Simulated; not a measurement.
# Molecular dynamics of C$_{3}$H$_{5}$AlO

System: C$_{3}$H$_{5}$AlO, SMILES C=[C]1[O][Al]1[CH3].
Method: RKS BLYP/6-31G*.

The geometry comes from this level: PBE0-D4/def2-TZVP. Figures and captions count atoms from 1; the log counts them from 0 in places.

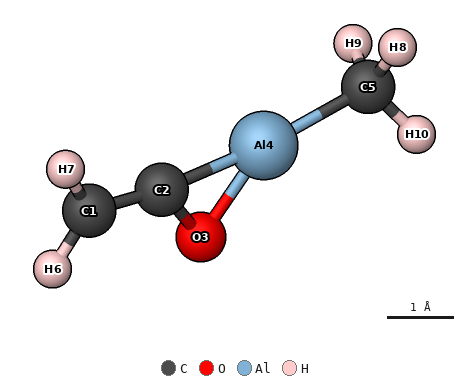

The structure as given in the input (ball-and-stick view, seen at a tilt; atoms are numbered from 1 in the order of the input). Sticks mark near contacts. Bond lengths as drawn: Al–C 1.85 to 1.93 Å, Al–O 1.73 Å, C–C 1.32 Å, C–H 1.08 to 1.09 Å and C–O 1.42 Å.

**Input**
```yaml
crystal:
  periodic: [false, false, false]
  atoms:
    - {symbol: C, position_ang: [-0.860753, -1.988600, 1.580069]}
    - {symbol: C, position_ang: [-0.315505, -1.082880, 0.786656]}
    - {symbol: O, position_ang: [0.961860, -1.150488, 0.172572]}
    - {symbol: Al, position_ang: [0.203805, 0.334757, -0.283150]}
    - {symbol: C, position_ang: [0.520329, 1.908332, -1.352583]}
    - {symbol: H, position_ang: [-0.335575, -2.905725, 1.831950]}
    - {symbol: H, position_ang: [-1.847650, -1.825306, 1.992110]}
    - {symbol: H, position_ang: [-0.047939, 2.765693, -0.986315]}
    - {symbol: H, position_ang: [0.222539, 1.726354, -2.389000]}
    - {symbol: H, position_ang: [1.581989, 2.166864, -1.349408]}
basis:
  gaussian: {orbitals: "6-31G*"}
hamiltonian: {xc: {name: BLYP}}
md: {timestep: 0.5 fs, n_steps: 20, ensemble: nvt_nose_hoover, temperature: 700, initial_velocities: maxwell_boltzmann, seed: 907}
```

Hardware: 2 threads of Intel Xeon, 11 GiB of memory available, shared host.

Run as:
```bash
dft run in.yaml --threads 2 --pin off --events-out ev --progress --plain --max-ram 4352MiB
```

**Output**
```
Functional definition: BLYP
  name "BLYP"
  cite "Becke, Phys. Rev. A 38, 3098 (1988) doi:10.1103/PhysRevA.38.3098"
  cite "Lee, Yang & Parr, Phys. Rev. B 37, 785 (1988) doi:10.1103/PhysRevB.37.785"
  parameter beta = 0.0042
  parameter a = 0.04918
  parameter b = 0.132
  parameter c = 0.2533
  parameter d = 0.349
  exchange = b88_x(beta = beta)
  correlation = lyp_c(a = a, b = b, c = c, d = d)
1052 factors; their error is unknown
mean field evaluation 1: about -11816.1870 eV, gradient 8.4e1 eV
mean field evaluation 2: about -11726.4571 eV, gradient 1.9e2 eV
mean field evaluation 4: about -11832.5004 eV, gradient 1.5e1 eV
mean field evaluation 8: about -11833.1121 eV, gradient 6.4e-1 eV
mean field evaluation 16: about -11833.0514 eV, gradient 1.7e-3 eV
mean field -11833.05143269 eV, -434.8566194212 hartree, gradient 6.6e-5 eV, S^2 0.000000; 0 other end points of the search recorded, 0 dependent functions left out
the calculation of the forces begins
reference -11833.05176007 eV, -434.8566314521 hartree; 22, 22 occupied and 67, 67 virtual orbitals, 1052 factors
md step     0: t =     0.00 fs  T =   700.0 K  F+E_penalty+E_count = -11833.05143269 eV  E_kin = 0.723856 eV  conserved = -11832.32757670 eV  (29 SCF iters)
these checks for a lower state are left out or cut short: starts, cluster_reference, orbital_swaps, neighbouring_geometries, increment
1052 factors; their error is unknown
mean field -11833.05811569 eV, -434.8568650168 hartree, gradient 2.6e-5 eV, S^2 0.000000; 0 other end points of the search recorded, 0 dependent functions left out
[... from here on the field's lines of each further geometry are left out, up to the last ...]
md step     1: t =     0.50 fs  T =   706.5 K  F+E_penalty+E_count = -11833.05811569 eV  E_kin = 0.730573 eV  conserved = -11832.32754306 eV  (32 SCF iters)
md step     2: t =     1.00 fs  T =   682.1 K  F+E_penalty+E_count = -11833.03240186 eV  E_kin = 0.705343 eV  conserved = -11832.32705848 eV  (32 SCF iters)
md step     3: t =     1.50 fs  T =   633.5 K  F+E_penalty+E_count = -11832.98140208 eV  E_kin = 0.655079 eV  conserved = -11832.32632349 eV  (33 SCF iters)
md step     4: t =     2.00 fs  T =   571.3 K  F+E_penalty+E_count = -11832.91635419 eV  E_kin = 0.590816 eV  conserved = -11832.32554219 eV  (33 SCF iters)
md step     5: t =     2.50 fs  T =   507.3 K  F+E_penalty+E_count = -11832.84943298 eV  E_kin = 0.524574 eV  conserved = -11832.32487141 eV  (34 SCF iters)
md step     6: t =     3.00 fs  T =   451.4 K  F+E_penalty+E_count = -11832.79121485 eV  E_kin = 0.466833 eV  conserved = -11832.32440915 eV  (34 SCF iters)
md step     7: t =     3.50 fs  T =   410.9 K  F+E_penalty+E_count = -11832.74903569 eV  E_kin = 0.424879 eV  conserved = -11832.32420460 eV  (34 SCF iters)
md step     8: t =     4.00 fs  T =   388.7 K  F+E_penalty+E_count = -11832.72614556 eV  E_kin = 0.401951 eV  conserved = -11832.32426961 eV  (34 SCF iters)
md step     9: t =     4.50 fs  T =   383.9 K  F+E_penalty+E_count = -11832.72150320 eV  E_kin = 0.397030 eV  conserved = -11832.32458399 eV  (34 SCF iters)
md step    10: t =     5.00 fs  T =   391.9 K  F+E_penalty+E_count = -11832.73014292 eV  E_kin = 0.405210 eV  conserved = -11832.32508915 eV  (35 SCF iters)
md step    11: t =     5.50 fs  T =   404.9 K  F+E_penalty+E_count = -11832.74418851 eV  E_kin = 0.418721 eV  conserved = -11832.32567880 eV  (34 SCF iters)
md step    12: t =     6.00 fs  T =   414.6 K  F+E_penalty+E_count = -11832.75463796 eV  E_kin = 0.428722 eV  conserved = -11832.32619305 eV  (35 SCF iters)
md step    13: t =     6.50 fs  T =   413.7 K  F+E_penalty+E_count = -11832.75392392 eV  E_kin = 0.427834 eV  conserved = -11832.32644205 eV  (35 SCF iters)
md step    14: t =     7.00 fs  T =   399.4 K  F+E_penalty+E_count = -11832.73883518 eV  E_kin = 0.412999 eV  conserved = -11832.32627001 eV  (35 SCF iters)
md step    15: t =     7.50 fs  T =   374.9 K  F+E_penalty+E_count = -11832.71276952 eV  E_kin = 0.387635 eV  conserved = -11832.32565599 eV  (35 SCF iters)
md step    16: t =     8.00 fs  T =   349.7 K  F+E_penalty+E_count = -11832.68581570 eV  E_kin = 0.361630 eV  conserved = -11832.32479715 eV  (35 SCF iters)
md step    17: t =     8.50 fs  T =   336.7 K  F+E_penalty+E_count = -11832.67153254 eV  E_kin = 0.348156 eV  conserved = -11832.32408246 eV  (30 SCF iters)
md step    18: t =     9.00 fs  T =   346.1 K  F+E_penalty+E_count = -11832.68096891 eV  E_kin = 0.357870 eV  conserved = -11832.32390752 eV  (34 SCF iters)
md step    19: t =     9.50 fs  T =   380.3 K  F+E_penalty+E_count = -11832.71672887 eV  E_kin = 0.393230 eV  conserved = -11832.32442702 eV  (34 SCF iters)
the calculation of the forces begins
reference -11832.77103518 eV, -434.8463150025 hartree; 22, 22 occupied and 67, 67 virtual orbitals, 1052 factors
1052 factors; their error is unknown
mean field evaluation 192: about -11832.8322 eV, gradient 1.4e-1 eV
mean field -11832.77070679 eV, -434.8463029344 hartree, gradient 1.5e-5 eV, S^2 0.000000; 1 other end points of the search recorded, 0 dependent functions left out
the calculation of the forces begins
reference -11832.77103518 eV, -434.8463150025 hartree; 22, 22 occupied and 67, 67 virtual orbitals, 1052 factors
md step    20: t =    10.00 fs  T =   431.6 K  F+E_penalty+E_count = -11832.77070679 eV  E_kin = 0.446339 eV  conserved = -11832.32543901 eV  (31 SCF iters)
```

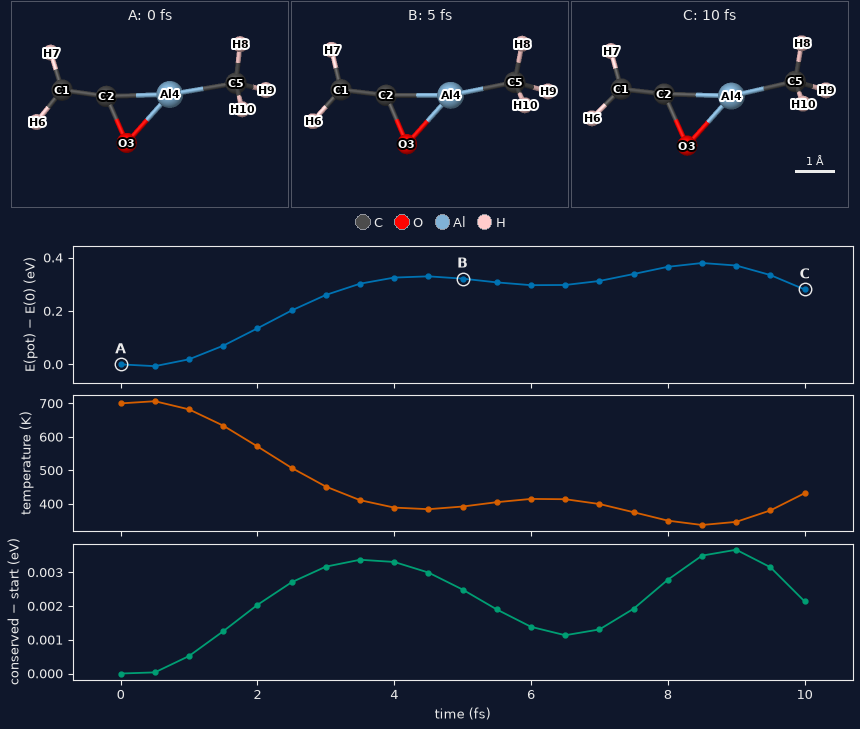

Frames of the molecular dynamics (ball-and-stick, seen at a tilt) above the curves, on which the letters mark them. The trajectory kept here has 21 frames over 10 fs. The temperature starts at 700 K, ranges from 337 to 706 K and averages 386 K over the second half. The potential energy ends 0.281 eV above its first value. The conserved quantity stays within 0.0037 eV. After an unweighted best fit of the last frame on the first, the root-mean-square displacement is 0.09 Å.

```
Total energy: -11832.77103518 eV, -434.8463150025 hartree
Atom 0 at    -0.931004    -2.032212     1.575846 Å, force     1.420365     1.787263    -0.526949 eV/Å
Atom 1 at    -0.307056    -1.011972     0.896146 Å, force    -0.252795    -1.707600    -0.431247 eV/Å
Atom 2 at     1.014930    -1.183234     0.143437 Å, force    -0.582768     0.431871     0.509151 eV/Å
Atom 3 at     0.226243     0.327149    -0.334248 Å, force    -0.078525    -0.977986     1.046459 eV/Å
Atom 4 at     0.477454     1.924398    -1.320082 Å, force    -0.099888     0.371894     0.362266 eV/Å
Atom 5 at    -0.409505    -2.904630     1.970251 Å, force     0.124203    -0.278863    -0.338141 eV/Å
Atom 6 at    -1.897150    -1.817530     1.984226 Å, force    -0.771585     0.106528     0.386702 eV/Å
Atom 7 at    -0.076788     2.794191    -1.013935 Å, force    -0.898995     0.466534     0.437372 eV/Å
Atom 8 at     0.283512     1.781723    -2.349551 Å, force    -0.529571    -0.333968    -1.671152 eV/Å
Atom 9 at     1.477675     2.280841    -1.303054 Å, force     1.669560     0.134326     0.225539 eV/Å
Dipole moment:    -0.096458     0.727769    -0.397330 e Å
```

**Trajectory as extended XYZ (Å, eV, eV/Å), 10 of the 21 frames kept, from step=0 to step=20**
```
10
Properties=species:S:1:pos:R:3:forces:R:3 step=0 time_fs=0.0 energy=-11833.05143 temperature=700.0
C    -0.8608   -1.9886    1.5801   -0.3089  -0.3939   0.3802
C    -0.3155   -1.0829    0.7867   -0.5733   0.2799   0.1333
O     0.9619   -1.1505    0.1726    1.3458  -0.7684  -0.2550
Al    0.2038    0.3348   -0.2832   -0.4055   0.8427  -0.2614
C     0.5203    1.9083   -1.3526    0.0635   0.0230  -0.0411
H    -0.3356   -2.9057    1.8319    0.1323  -0.3075   0.1092
H    -1.8477   -1.8253    1.9921   -0.3253  -0.0106   0.1712
H    -0.0479    2.7657   -0.9863   -0.1690   0.2622   0.1101
H     0.2225    1.7264   -2.3890   -0.0848  -0.0382  -0.3258
H     1.5820    2.1669   -1.3494    0.3252   0.1107  -0.0208
10
Properties=species:S:1:pos:R:3:forces:R:3 step=2 time_fs=1.0 energy=-11833.03240 temperature=682.1
C    -0.8681   -1.9993    1.5813   -0.6709   0.7289   0.0727
C    -0.3103   -1.0687    0.7937   -0.9611  -0.6249   0.6812
O     0.9651   -1.1528    0.1697    1.2661  -0.6800  -0.2113
Al    0.2064    0.3334   -0.2884   -0.3461   0.7862  -0.1902
C     0.5128    1.9034   -1.3447    0.5444   0.8519  -0.9131
H    -0.3371   -2.9031    1.8511    0.1353  -0.4197   0.1091
H    -1.8775   -1.8098    1.9946    0.4454  -0.2159  -0.1003
H    -0.0365    2.7963   -0.9836   -0.1008  -0.2631  -0.0871
H     0.2274    1.7257   -2.4209    0.1196   0.1456   0.6577
H     1.5920    2.2097   -1.3468   -0.4319  -0.3091  -0.0186
10
Properties=species:S:1:pos:R:3:forces:R:3 step=4 time_fs=2.0 energy=-11832.91635 temperature=571.3
C    -0.8760   -2.0094    1.5825   -0.7917   1.5770  -0.1833
C    -0.3058   -1.0550    0.8012   -1.2475  -1.4229   1.0988
O     0.9691   -1.1556    0.1667    1.1355  -0.5690  -0.1557
Al    0.2088    0.3323   -0.2938   -0.2821   0.6860  -0.1048
C     0.5056    1.8992   -1.3375    0.9236   1.6564  -1.5341
H    -0.3373   -2.9044    1.8713    0.0629  -0.3778   0.0662
H    -1.9031   -1.7962    1.9962    0.9940  -0.3943  -0.2755
H    -0.0261    2.8245   -0.9817   -0.0691  -0.7260  -0.2376
H     0.2333    1.7264   -2.4467    0.2214   0.2559   1.3318
H     1.5981    2.2495   -1.3443   -0.9469  -0.6854  -0.0060
10
Properties=species:S:1:pos:R:3:forces:R:3 step=7 time_fs=3.5 energy=-11832.74904 temperature=410.9
C    -0.8890   -2.0222    1.5841   -0.4088   2.2314  -0.4738
C    -0.3010   -1.0368    0.8143   -1.4536  -2.3256   1.4307
O     0.9764   -1.1604    0.1620    0.8523  -0.3717  -0.0461
Al    0.2123    0.3311   -0.3019   -0.1898   0.4628   0.0554
C     0.4964    1.8955   -1.3291    1.2376   2.4723  -1.9494
H    -0.3371   -2.9124    1.9024   -0.1639  -0.0689  -0.0912
H    -1.9233   -1.7834    1.9936    1.2373  -0.5340  -0.3130
H    -0.0119    2.8530   -0.9833   -0.1647  -1.1028  -0.3099
H     0.2461    1.7320   -2.4609    0.1990   0.2865   1.6688
H     1.5898    2.2963   -1.3406   -1.1454  -1.0501   0.0284
10
Properties=species:S:1:pos:R:3:forces:R:3 step=9 time_fs=4.5 energy=-11832.72150 temperature=383.9
C    -0.8981   -2.0285    1.5847    0.1645   2.3332  -0.6334
C    -0.2992   -1.0269    0.8244   -1.4511  -2.7048   1.4552
O     0.9819   -1.1639    0.1588    0.6212  -0.2283   0.0421
Al    0.2145    0.3306   -0.3073   -0.1369   0.2773   0.1835
C     0.4915    1.8954   -1.3254    1.2730   2.6336  -1.8830
H    -0.3385   -2.9191    1.9222   -0.3262   0.1843  -0.2288
H    -1.9223   -1.7810    1.9882    1.0039  -0.5165  -0.1953
H    -0.0043    2.8593   -0.9879   -0.3283  -1.0871  -0.2498
H     0.2570    1.7392   -2.4508    0.0906   0.2301   1.4513
H     1.5708    2.3154   -1.3379   -0.9107  -1.1217   0.0583
10
Properties=species:S:1:pos:R:3:forces:R:3 step=11 time_fs=5.5 energy=-11832.74419 temperature=404.9
C    -0.9070   -2.0329    1.5848    0.9159   2.2639  -0.8027
C    -0.2986   -1.0191    0.8357   -1.3575  -2.9031   1.3377
O     0.9877   -1.1675    0.1557    0.3735  -0.0833   0.1373
Al    0.2167    0.3301   -0.3126   -0.0950   0.0722   0.3263
C     0.4875    1.8974   -1.3232    1.1577   2.4534  -1.5099
H    -0.3431   -2.9240    1.9399   -0.4365   0.3748  -0.3557
H    -1.9119   -1.7835    1.9809    0.4770  -0.4045   0.0229
H     0.0002    2.8553   -0.9949   -0.5569  -0.8554  -0.1131
H     0.2688    1.7485   -2.4271   -0.0822   0.1165   0.8638
H     1.5433    2.3238   -1.3346   -0.3960  -1.0345   0.0933
10
Properties=species:S:1:pos:R:3:forces:R:3 step=13 time_fs=6.5 energy=-11832.75392 temperature=413.7
C    -0.9152   -2.0356    1.5843    1.7250   2.1018  -0.9843
C    -0.2991   -1.0137    0.8480   -1.1935  -2.9247   1.0975
O     0.9939   -1.1711    0.1527    0.1249   0.0564   0.2341
Al    0.2189    0.3297   -0.3178   -0.0666  -0.1469   0.4803
C     0.4845    1.9014   -1.3222    0.8821   1.9629  -0.8238
H    -0.3518   -2.9254    1.9542   -0.4599   0.4473  -0.4448
H    -1.8970   -1.7898    1.9740   -0.2512  -0.2169   0.3054
H    -0.0007    2.8432   -1.0029   -0.8194  -0.4475   0.0789
H     0.2797    1.7590   -2.3953   -0.3051  -0.0479  -0.0766
H     1.5122    2.3225   -1.3304    0.3637  -0.7845   0.1334
10
Properties=species:S:1:pos:R:3:forces:R:3 step=16 time_fs=8.0 energy=-11832.68582 temperature=349.7
C    -0.9248   -2.0364    1.5819    2.4846   1.8721  -1.1228
C    -0.3015   -1.0099    0.8681   -0.8506  -2.6392   0.5509
O     1.0031   -1.1766    0.1484   -0.2203   0.2438   0.3697
Al    0.2221    0.3289   -0.3252   -0.0525  -0.4967   0.7241
C     0.4812    1.9102   -1.3218    0.2747   0.9629   0.3981
H    -0.3727   -2.9198    1.9676   -0.3086   0.2912  -0.4739
H    -1.8812   -1.8025    1.9697   -1.1771   0.0652   0.6400
H    -0.0175    2.8185   -1.0130   -1.1321   0.2454   0.3696
H     0.2900    1.7732   -2.3524   -0.6176  -0.3125  -1.6532
H     1.4746    2.3076   -1.3215    1.5996  -0.2320   0.1975
10
Properties=species:S:1:pos:R:3:forces:R:3 step=18 time_fs=9.0 energy=-11832.68097 temperature=346.1
C    -0.9288   -2.0350    1.5793    2.2574   1.8182  -0.9550
C    -0.3041   -1.0100    0.8821   -0.5704  -2.2474   0.0888
O     1.0091   -1.1800    0.1458   -0.4175   0.3478   0.4464
Al    0.2242    0.3281   -0.3299   -0.0607  -0.7397   0.8888
C     0.4793    1.9171   -1.3212   -0.0383   0.4859   0.7292
H    -0.3906   -2.9124    1.9710   -0.1058   0.0331  -0.4225
H    -1.8834   -1.8107    1.9740   -1.2344   0.1384   0.6251
H    -0.0418    2.8040   -1.0157   -1.1409   0.5068   0.4688
H     0.2899    1.7793   -2.3412   -0.6708  -0.3932  -2.0972
H     1.4669    2.2940   -1.3134    1.9814   0.0502   0.2275
10
Properties=species:S:1:pos:R:3:forces:R:3 step=20 time_fs=10.0 energy=-11832.77071 temperature=431.6
C    -0.9310   -2.0322    1.5758    1.4204   1.7873  -0.5269
C    -0.3071   -1.0120    0.8961   -0.2528  -1.7076  -0.4312
O     1.0149   -1.1832    0.1434   -0.5828   0.4319   0.5092
Al    0.2262    0.3271   -0.3342   -0.0785  -0.9780   1.0465
C     0.4775    1.9244   -1.3201   -0.0999   0.3719   0.3623
H    -0.4095   -2.9046    1.9703    0.1242  -0.2789  -0.3381
H    -1.8971   -1.8175    1.9842   -0.7716   0.1065   0.3867
H    -0.0768    2.7942   -1.0139   -0.8990   0.4665   0.4374
H     0.2835    1.7817   -2.3496   -0.5296  -0.3340  -1.6712
H     1.4777    2.2808   -1.3031    1.6696   0.1343   0.2255
```

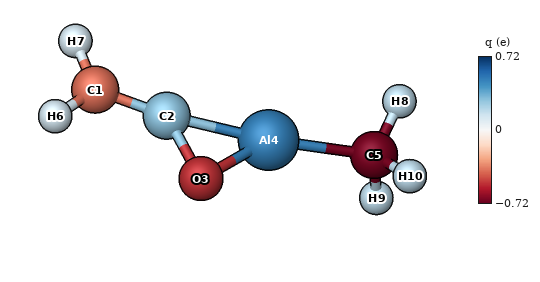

Mulliken charges, as the colour of each atom (ball-and-stick view, seen at a tilt; atoms are numbered from 1 in the order of the input). By element: C −0.68 to +0.30, O −0.52, Al +0.49 and H +0.12 to +0.19 e.

**Results in brief**

| quantity | value |
| --- | --- |
| outcome | finished |
| mean temperature over the second half | 386 K |
| trajectory | 20 steps, 10 fs |
| ensemble | nvt_nose_hoover |
| temperature in the input | 700 K |
| time step | 0.5 fs |
| potential energy (last step) | −11832.7710 eV |
| SCF solution under orbital rotations (last step) | stable |
| largest force (length of the vector) (last step) | 2.343 eV/Å |
| dipole moment (last step) | 4.01 D |
| wall time | 21 s (CPU time 40 s) |
| peak memory | 0.47 GiB |

**Remarks**

So short a trajectory is not equilibrated. The mean temperature stays far from the 700 K of the thermostat over the second half: the run isn't equilibrated.
